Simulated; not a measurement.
# Sc2SbP3: a trial structure relaxed, part 2 of 2

Aim: relax a trial structure of Sc2SbP3 and see where it ends.

DFT PBE, scalar-relativistic, plane waves, PAW. The steps go on from the part before.

### Step 4. Spin check on a coarse mesh

input.yaml reads:

```yaml
crystal:
  lattice:
    - [3.7968640849, 0.0, 0.0]
    - [0.0, 3.7968640849, 0.0]
    - [0.0, 0.0, 8.0369321235]
  atoms:
    - { symbol: Sc, position: [0.0, 0.5, 0.683822174], spin: 1.0 }
    - { symbol: Sc, position: [0.5, 0.0, 0.316177826], spin: 1.0 }
    - { symbol: Sb, position: [0.0, 0.0, 0.0] }
    - { symbol: P, position: [0.5, 0.5, 0.0] }
    - { symbol: P, position: [0.0, 0.5, 0.3569003358] }
    - { symbol: P, position: [0.5, 0.0, 0.6430996642] }
basis:
  ecutwfc: 420
kpoints:
  mp_grid: { grid: [4, 4, 2] }
hamiltonian:
  xc: pbe
scf:
  occupations: { method: gaussian, width: 0.1 }
  lower_state_search: "off"
output:
  forces: true
  stress: true
  eigenvalues: true
  populations: true
magnetization:
  spin_polarized: true
```

Command:

```console
dft run input.yaml --threads 1 --pin off --max-ram 2560MiB --backend cpu --events-out ev --progress --plain --runs-dir out
```

Standard output, cut to the lines that bear on the results:

```text
[...]
SCF converged after 15 iterations
Magnetization: -0.0000 μB (26.0000 up, 26.0000 down)
Absolute magnetization: 0.0000 μB (∫|ρ↑−ρ↓|, with the PAW one-centre terms)
Spin contamination: 0.0000 ħ² per cell (⟨S²⟩ above its minimum at these occupations)
Per-site moments (μB) at R_I (Å): [(-1.1790831860078295e-7, 1.0838225571125903), (-1.1790831896561798e-7, 1.0838225571125903), (-1.2078284522209352e-6, 1.1074751909415337), (1.0737170431285056e-6, 1.1074751909415337), (2.130683460522606e-7, 1.0838225571125903), (2.1306834606232323e-7, [...]
Free energy (F): -13027.241910 eV
[...]
E sigma→0 (E₀):  -13027.237307 eV
Entropy (-TS):   -0.009207 eV (-1.535 meV/atom)
Fermi energy:    10.363633 eV
[...]
--- Forces (eV/Å), atoms counted from 1 ---
  atom   1  Sc     0.00000000    -0.00000000     0.00507315
  atom   2  Sc     0.00000000     0.00000000    -0.00507315
  atom   3  Sb     0.00000000     0.00000000    -0.00000000
  atom   4  P     -0.00000000    -0.00000000     0.00000000
  atom   5  P      0.00000000    -0.00000000    -0.00246677
  atom   6  P      0.00000000    -0.00000000     0.00246677
[...]
--- Stress (GPa, compression-positive) ---
       -0.007039      -0.000000       0.000000
       -0.000000      -0.007039      -0.000000
        0.000000      -0.000000      -0.043231
  P = ⅓ Tr σ = -0.0191 GPa (-0.191 kbar)
--- Band table (eV; the first three rows and the last of 24) ---
[...]
--- Löwdin populations: 6 sites ---
  site symbol       q [e]    m [muB]
     0     Sc     10.3938    -0.0000
     1     Sc     10.3938    -0.0000
     2     Sb     14.6875    -0.0000
     3      P      5.3142     0.0000
     4      P      5.4656     0.0000
     5      P      5.4656     0.0000
  spilling = 0.005378 (of n_electrons = 52.000000)
```

Run time: 17 s. Hardware: 1 thread of Arm Neoverse V1, shared host; peak memory 0.38 GiB.

Site by site:

```csv
atom,Löwdin electrons
Sc1,10.39
Sc2,10.39
Sb3,14.69
P4,5.31
P5,5.47
P6,5.47
```

The Löwdin counts miss 0.28 of the 52 electrons, which the atomic orbitals do not span, so they are no charges.

The same cell is solved with trial moments on Sc. The largest site moment that stays is 0.00 μB and the cell's total 0.00 μB. The workflow keeps spin only above 0.25 μB on a site, so the next run goes without spin.

### Step 5. Relaxation on the finer mesh

The end of the coarse run is made exact in the group found at a tolerance of 0.06 Å and reduced to its primitive cell.

input.yaml reads:

```yaml
crystal:
  lattice:
    - [3.7968640849, 0.0, 0.0]
    - [0.0, 3.7968640849, 0.0]
    - [0.0, 0.0, 8.0369321235]
  atoms:
    - { symbol: Sc, position: [0.0, 0.5, 0.683822174] }
    - { symbol: Sc, position: [0.5, 0.0, 0.316177826] }
    - { symbol: Sb, position: [0.0, 0.0, 0.0] }
    - { symbol: P, position: [0.5, 0.5, 0.0] }
    - { symbol: P, position: [0.0, 0.5, 0.3569003358] }
    - { symbol: P, position: [0.5, 0.0, 0.6430996642] }
basis:
  ecutwfc: 420
kpoints:
  mp_grid: { grid: [10, 10, 6] }
hamiltonian:
  xc: pbe
scf:
  occupations: { method: gaussian, width: 0.1 }
output:
  forces: true
  stress: true
  eigenvalues: true
  write_density: true
  write_potential: true
  elf: true
  volumetric_format: npy
relax:
  adjacent_minimum: "off"
  f_tol: 0.01
  max_steps: 80
  cell: { stress_tol: 0.05 }
```

Command:

```console
dft run input.yaml --threads 1 --pin off --max-ram 2560MiB --backend cpu --events-out ev --progress --plain --runs-dir out
```

Standard output, cut to the lines that bear on the results:

```text
Warning: RAYON_NUM_THREADS=1 ignored (pool sized by the plan → 1); use --threads N
[...]
[... 5 set-up lines as earlier in the session ...]
[...]
Crystal: 6 atoms, lattice volume = 115.862 Å³
Basis set: ecut = 420 eV, 2283 PW (Γ), exchange–correlation on 54×54×108 points (8 copies of the dense FFT grid, shifted against one another)
Bands: 32, of which v1, the nominal top of the filled ones, is band 26 counted from 1 (25 counted from 0)
[... 1 set-up line as earlier in the session ...]
Space group: P-4m2 (ITA 115), of the structure as read, at distance tolerance 4.9e-5 Å
k-points: 84 of 600 (time reversal used)
[...]
  P = ⅓ Tr σ = 0.0262 GPa (0.262 kbar)
--- Band table (eV; the first three rows and the last of 84) ---
[...]
--- Relaxed structure (3 steps of the walk, 3 accepted, 1 SCFs on fresh bases) ---
  F+E_penalty+E_count = -13027.08293846 eV   max|allowed force component| = 9.931e-3 eV/Å   (the final SCF, on the basis selected at the relaxed cell)
  cell:  # Å, volume = 116.5588 Å³
    - [3.7984492031387913, 2.549965613015696e-33, -4.1346959861135804e-19]
    - [2.549965613015696e-33, 3.7984492031387913, -1.499979772362174e-32]
    - [-8.75203068865657e-19, -3.175050606905061e-32, 8.078530434208906]
  atoms:
    - { symbol: Sc, position: [7.957738118787553e-20, 0.5, 0.68246768913994] }
    - { symbol: Sc, position: [0.5, -2.77292439073288e-33, 0.31753231086005995] }
    - { symbol: Sb, position: [1.1827198849497864e-32, 3.3139828084368573e-33, 2.1087876879103116e-33] }
    - { symbol: P, position: [0.5, 0.5, 1.727318418872302e-33] }
    - { symbol: P, position: [1.88658777102145e-19, 0.5, 0.35368917889224805] }
    - { symbol: P, position: [0.5, -1.5555429508989324e-33, 0.646310821107752] }
```

Wall time 2.7 min (1 thread of Arm Neoverse V1, shared host); peak memory 0.53 GiB.

Relaxation path:

| step | E - E(step 1) (eV/cell) | largest force component (eV/Å) | pressure (GPa) | volume (Å³) |
| --- | --- | --- | --- | --- |
| 1 | 0.0000 | 0.1294 | 0.45 | 115.86 |
| 2 | -0.0038 | 0.0142 | -0.34 | 117.12 |
| 3 | -0.0044 | 0.0100 | 0.03 | 116.56 |
| 4 | -0.0045 | 0.0099 | 0.03 | 116.56 |

Step 1 is the start. Step 4 repeats the geometry before it on a plane-wave basis chosen anew for that cell, so its energy need not be comparable with the rows above.

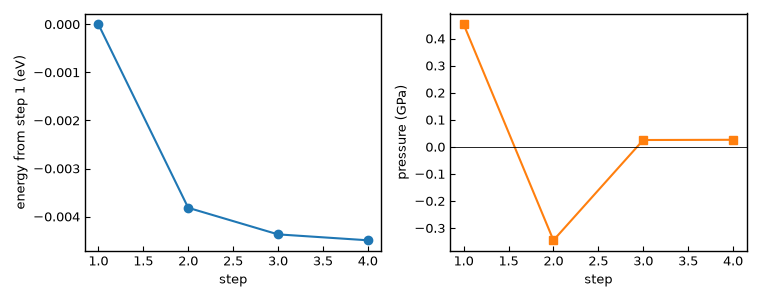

Energy and pressure along the relaxation.

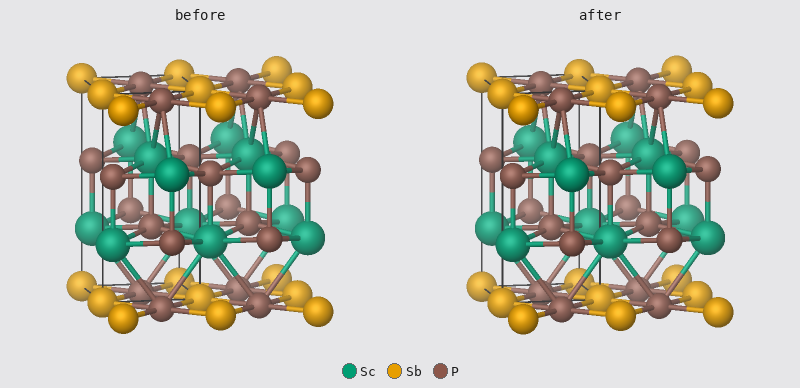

Before and after, at one scale. The change is too small to see at this scale.

|  | before | after | change |
| --- | --- | --- | --- |
| a (Å) | 3.797 | 3.798 | 0.0 % |
| b (Å) | 3.797 | 3.798 | 0.0 % |
| c (Å) | 8.037 | 8.079 | +0.5 % |
| volume (Å³/atom) | 19.31 | 19.43 | +0.6 % |
| shortest distance (Å) | 2.627 | 2.656 | +1.1 % |
| space group (0.01 Å) | P-4m2 | P-4m2 | same |

The run keeps the 8 symmetry operations of the start, so it could not have lowered the symmetry.

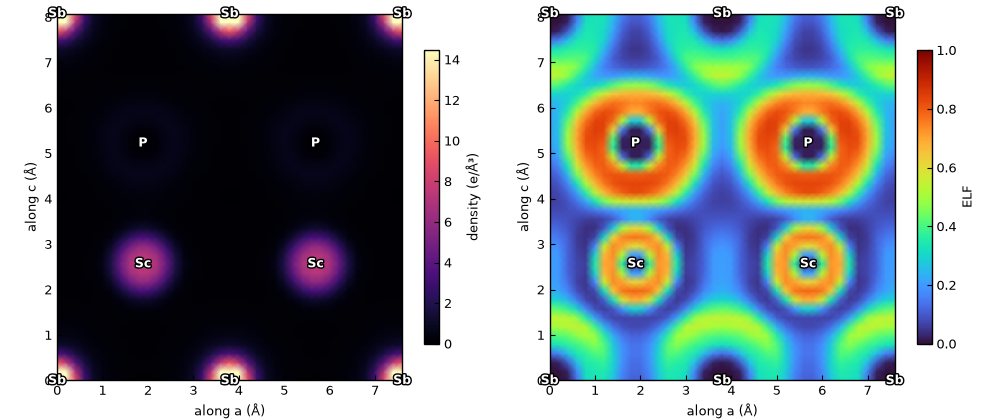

Density (left) and ELF (right) in a lattice plane of the grid's cell (edges 3.80 and 8.08 Å, at 0.000 of the third edge), which holds Sc and Sb and P. Only atoms in the plane are labelled; the density scale stops at 14.46 e/Å³. Both are smooth fields of the valence electrons: close to the nuclei they are not physical.

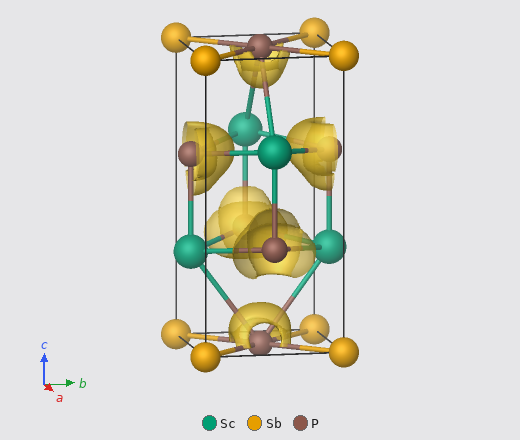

Surface of ELF = 0.80, drawn in one cell.

Outside the cores ELF peaks at 0.87 in the shell around P, 0.8 Å from P; 0.86 on the P–Sc line, 0.9 Å from P; 0.55 on the Sb–Sc line, 1.3 Å from Sb.

### Step 6. Summary of results

The summary covers parts 1 to 2. Changes of volume or cell count from the first structure of part 1.

| quantity | value |
| --- | --- |
| symmetry at the end (tolerance 0.05 Å) | space group P-4m2 (No. 115) |
| conventional cell | a = 3.798 Å, b = 3.798 Å, c = 8.079 Å, α = 90.00°, β = 90.00°, γ = 90.00° |
| volume | 19.43 Å³/atom |
| energy over the elements, black P | -0.66 eV/atom |
| gap on the mesh | none (metal) |

**Reading.** The space group P-4m2 (No. 115) is kept, and the volume per atom shrinks by 6.4 % from the first guess. A negative formation energy is needed for stability but isn't enough; other structures and compounds were not set against it here. No finished test with a distortion of lower symmetry is shown, so the end may be a saddle point. Spin-orbit coupling is left out for Sb. Other magnetic orders were not searched.
